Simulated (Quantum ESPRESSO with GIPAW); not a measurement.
# CH₄N₂O: ¹³C shift tensor and powder pattern

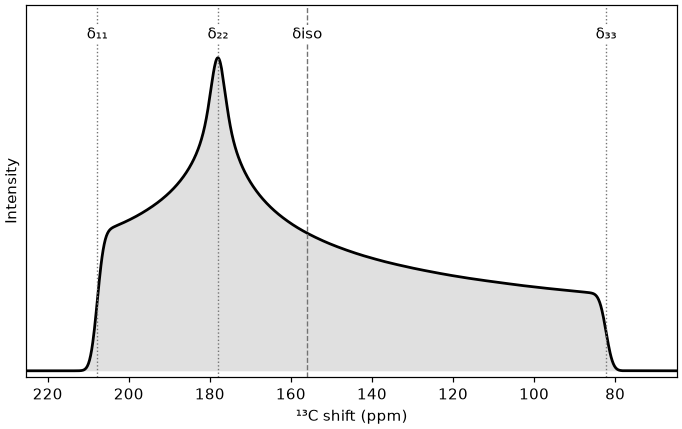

CH₄N₂O in the tetragonal space group P4̄2₁m. The magnetic shielding tensors come from a GIPAW calculation (PBEsol, Quantum ESPRESSO), after the atoms had been relaxed in the given cell. Shifts (zero: tetramethylsilane) follow from the shieldings by a line fitted to 6 measured values of other solids, which scatter about it by 0.8 ppm. The plot shows what the C site would give in a powder that doesn't spin, from the shielding tensor alone; couplings to other nuclei are left out, and 3.1 ppm of broadening is added.

Each C atom has one O and two N at 1.27 to 1.35 Å. The pattern begins at δ₁₁ = 207.8 ppm, peaks at δ₂₂ = 178.0 ppm and ends at δ₃₃ = 82.2 ppm: the shifts with the field along each of the tensor's own axes. The span is 125.6 ppm and the skew 0.53. Fast spinning at the magic angle would gather all this into one line at the mean, 156.0 ppm. The most shielded direction (δ₃₃) stands at right angles to the plane of the three O and N neighbours.

Measured cost of this study's runs, whether or not they are used above (PBEsol, H4CN2O, 16 atoms, k-mesh 3×3×3, cutoff 55 Ry), all on 8 MPI ranks of Arm Neoverse V2, shared host:

| program | run | wall time |
| --- | --- | --- |
| Quantum ESPRESSO's pw.x | SCF | 15 s |
| Quantum ESPRESSO's gipaw.x | NMR shieldings | 77 s |

Each time is that of one step. Some steps read the files of earlier runs, which need not all be listed here.

[This study's Quantum ESPRESSO runs used a patched development version (8.0dev).]
